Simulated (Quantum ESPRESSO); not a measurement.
The Al K edge of atom 2 in DyAlO3 (Pm-3m), with 6 O at 1.86 Å (octahedral, site symmetry m-3m), was computed in 2 ways: full core hole (charged cell) and no core hole. Program and functional: Quantum ESPRESSO XSpectra, LDA, without spin-orbit coupling, Lorentzian half width 0.3 eV up to 4 eV, rising linearly to 2.5 eV at 25 eV; cells of 5 and 10 atoms (the run without a hole in the smaller).

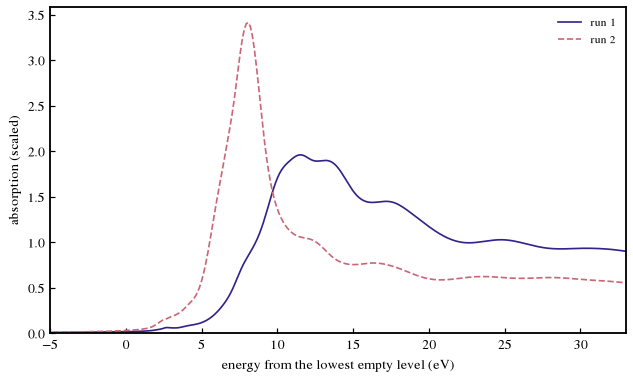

Each run is counted from its own lowest empty level or Fermi level and scaled to a mean of 1 over its first 20 eV. (XSpectra's own axis starts at xe0, in the gap; it has been shifted.)

Which run is which?

Run 1: no core hole (area from −2 to 6 eV 0.5, main maxima 11.5 eV (1.96)). Run 2: full core hole (charged cell) (area from −2 to 6 eV 1.9, main maxima 8.1 eV (3.41)). With each curve scaled to its own mean, the area from −2 to 6 eV with the hole is 1.9 against 0.5, and the centre of weight from −1 to 20 eV moves by -2.9 eV: the hole pulls the absorber's empty states down.

Measured cost of this study's runs, whether or not they are used above (LDA, DyAlO3, cutoff 47 Ry), on shared hosts:

| program | run | atoms | k-mesh | core hole | hardware | wall time |
| --- | --- | --- | --- | --- | --- | --- |
| Quantum ESPRESSO's pw.x | SCF | 5 | 7×7×7 | – | 4 MPI ranks of Intel Xeon 6975P-C (Granite Rapids) | 5.3 s |
| Quantum ESPRESSO's xspectra.x | a stored spectrum broadened anew | 5 | 6×6×6 | – | 1 thread of Intel Xeon 6975P-C (Granite Rapids) | 2.5 s |
| Quantum ESPRESSO's pw.x | SCF | 10 | 5×5×5 | FCH | 4 MPI ranks of Intel Xeon 6975P-C (Granite Rapids) | 17 s |
| Quantum ESPRESSO's xspectra.x | a stored spectrum broadened anew | 10 | 6×6×6 | FCH | 1 thread of Intel Xeon 6975P-C (Granite Rapids) | 2.6 s |

Each time is that of one step. Some steps read the files of earlier runs, which need not all be listed here.

[Hosts, paths, dates, database ids (printed as entryN), source tags and the programs' standing remarks are cut or masked in the printed files.]

[Lists of maxima count a maximum above −3 eV only where it reaches 4 % of the highest in the window and stands out from its surroundings by 2 % of it (1.5 % where it reaches 55 %); shoulders and weaker maxima are passed over, and of the rest the first, up to two pre-edge ones and the few strongest are named.]

[This study's Quantum ESPRESSO runs used version 7.5.]
